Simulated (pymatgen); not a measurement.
# CH₃I seen with X-rays and with neutrons

CH₃I (space group Pnma, No. 62); a = 4.775 Å, b = 7.237 Å and c = 10.251 Å (computed by DFT). The two patterns below are simulations from the same structure, for X-rays of 0.8266 Å and neutrons of 1.494 Å (without magnetic scattering). The axis d doesn’t depend on the wavelength, so lines of the same planes stand at the same place.

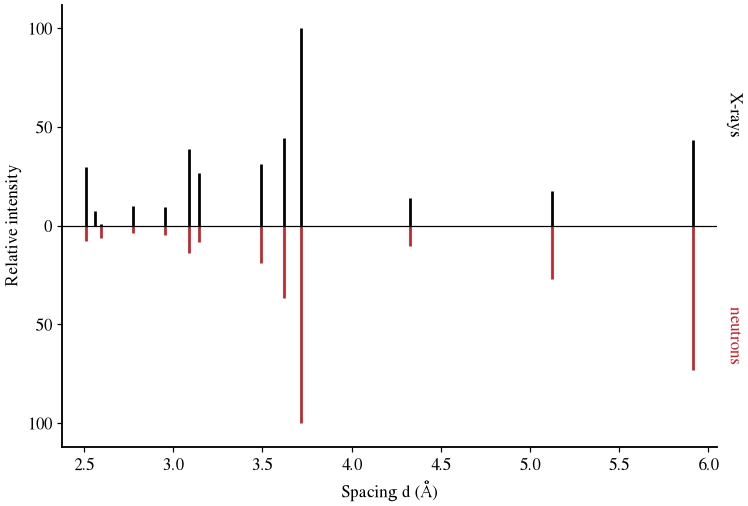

(111), at d = 3.715 Å, is the strongest line with both in the range shown. (011) goes from 43 % with X-rays to 73 % with neutrons. X-rays scatter from electrons, so I with 53 of them outweighs H with 1, and the atoms' scattering falls off towards small d. Neutrons scatter from nuclei, without such a fall-off, and with scattering lengths that have nothing to do with the number of electrons: 5.3 fm for I, 6.6 fm for C and −3.7 fm for H. The negative sign of H means a phase opposite to that of the other nuclei. Both patterns are scaled to their strongest line in the range shown; lines under about 0.5 % are missing. The run says nothing on whether this crystal structure is the stable one.

Measured cost of the runs behind these results (pymatgen, H3CI), all on 1 thread of Arm Neoverse V2, shared host:

| run | wall time |
| --- | --- |
| X-ray powder pattern | 1.2 s |
| neutron powder pattern | 1.2 s |
